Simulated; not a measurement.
# Match the bands to the compounds

MoSe₂ and MoTe₂ in one structure type (P6₃/mmc), both from an LDA calculation by the program. They differ in one element alone, Se and Te, which stand in one column of the periodic table. Each panel has its zero at its own valence-band top.

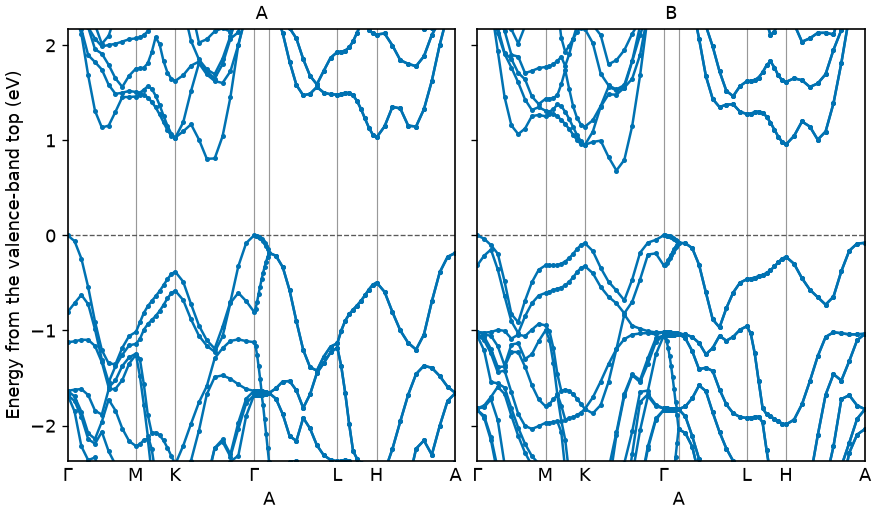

**Which panel shows which compound? The gap falls down the column in these runs.**

A is MoSe₂ and B is MoTe₂.

| compound | a (Å) | gap on the path (eV) | kind | valence top | conduction bottom |
| --- | --- | --- | --- | --- | --- |
| MoSe₂ | 3.29 | 0.81 | indirect | Γ | between K and Γ (about 40 % of the way from K) |
| MoTe₂ | 3.52 | 0.68 | indirect | Γ | between K and Γ (about 40 % of the way from K) |

Both gaps are indirect on this path. Spin–orbit coupling is left out, which matters most for the heaviest of them.

Measured cost of the runs behind these results (SCF and bands, LDA, 6 atoms, k-mesh 12×12×2, cutoff 420 eV), on shared hosts:

| formula | hardware | wall time |
| --- | --- | --- |
| MoSe2 | 1 × NVIDIA H100 80GB HBM3 (shared by up to 6 runs) with 3 threads of AMD EPYC 7R13 (Zen 3) | 19 s |
| Te2Mo | 4 threads of Arm Neoverse V1 | 18 s |
